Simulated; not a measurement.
## Field-gradient calculation, with input and output: CuO (part 1 of 3)

System: CuO (C2/c, 4 atoms in the cell).
Method: DFT, PBE, plane waves, PAW, spin-polarised.

The structure derives from a Materials Project entry. Some settings of this run were made unusual or wrong on purpose.

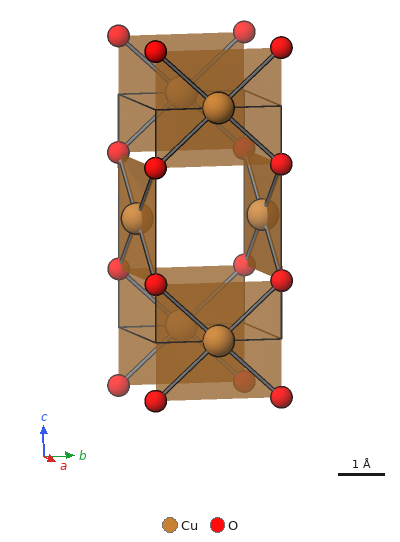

The structure (polyhedral view of the cell of the calculation, seen slightly off an axis; polyhedra are completed across the faces of the cell).

## The input
```yaml
crystal:
  lattice:
    - [2.0498977348, -2.0222686959, 0.0]
    - [2.0498977348, 2.0222686959, 0.0]
    - [-0.0245657288, 0.0, 5.1763391994]
  atoms:
    - { symbol: Cu, position: [0.5, 0.0, 0.5], spin: 1.0 }
    - { symbol: Cu, position: [0.0, 0.5, 0.0], spin: 1.0 }
    - { symbol: O, position: [0.998376095, 0.001623905, 0.25] }
    - { symbol: O, position: [0.001623905, 0.998376095, 0.75] }
magnetization:
  spin_polarized: true
kpoints:
  mp_grid: { grid: [16, 16, 9] }
scf:
  occupations: { method: fermi_dirac, width: 0.05 }
  convergence: { dr2_threshold: 1.0e-20 }
  max_iter: 75
hamiltonian:
  xc: pbe
  pseudopotentials: { kind: paw }
output:
  forces: true
  stress: true
  populations: true
  efg:
    quadrupole_moments_barn: { Cu: -0.22, O: -0.02558 }
    contact_densities: true
```

Hardware: 4 threads of Intel Xeon (Sapphire Rapids), 192 GiB of memory available, shared host.

Command:
```bash
dft run input.yaml --threads 4 --pin off --max-ram 10240MiB --backend cpu --events-out ev --progress --plain --runs-dir out
```

## Output
```
Engine: dft, x86_64-unknown-linux-gnu
Pseudopotentials: kind: paw
Pseudopotential: Cu, paw, valence charge 19, recommended cutoff 420 eV (normal), Cu.paw
Pseudopotential: O, paw, valence charge 6, recommended cutoff 420 eV (normal), O.paw
Functional definition: PBE
  parameter kappa = 0.804
  parameter beta = 0.06672455060314922
  exchange = pbe_x(kappa = kappa, mu = beta*pi^2/3)
  correlation = pbe_c(beta = beta)
Crystal: 4 atoms, lattice volume = 42.916 Å³
Basis set: ecut = 420 eV, 827 PW (Γ), exchange–correlation on 40×40×72 points (8 copies of the dense FFT grid, shifted against one another)
Bands: 32, of which v1, the nominal top of the filled ones, is band 25 counted from 1 (24 counted from 0)
Symmetry: 4 space group operations
Space group: C2/c (ITA 15), of the structure as read, at distance tolerance 3.5e-5 Å
Magnetic group: BNS 15.85 (UNI 92), of the structure as read, at distance tolerance 3.5e-5 Å
k-points: 617 of 2304
Non-local potential: Cu, projectors of the file, l = 0: 3, l = 1: 2, l = 2: 3, l = 3: 1
Non-local potential: O, projectors of the file, l = 0: 2, l = 1: 2, l = 2: 1
PAW form: soft (Blöchl's): semilocal exchange-correlation on the pseudo side does not see the compensation charge
PAW one-centre angular grid: Cu, 590 points (default); XC on 64 Gauss nodes
PAW one-centre angular grid: O, 110 points (default); XC on 64 Gauss nodes
Initial density: superposition of atomic densities (chi_scale 0.1, normalization cell, long waves kept (reshape's long-wave potential 0.00 eV rms))
Starting moments: Σ|m| = 2 μB on 2 of 4 sites
Initial wavefunctions: pseudopotential atomic-orbital guess
Functional: x = pbe(κ = 0.804, μ = 0.2195149727645171), c = pbe(β = 0.06672455060314922)
iter 1 solved again at ethr=5.05e-4 eV; its pass at ethr=3.10e-3 eV (dr2=2.53e-1 eV) is discarded
```

Of two timed runs behind this (inputs of 4 atoms), the shorter took 18 s of wall time and the longer 81 s, on 4 threads of Intel Xeon Platinum 8488C (Sapphire Rapids). The machines were shared with other jobs. The program was a development build.
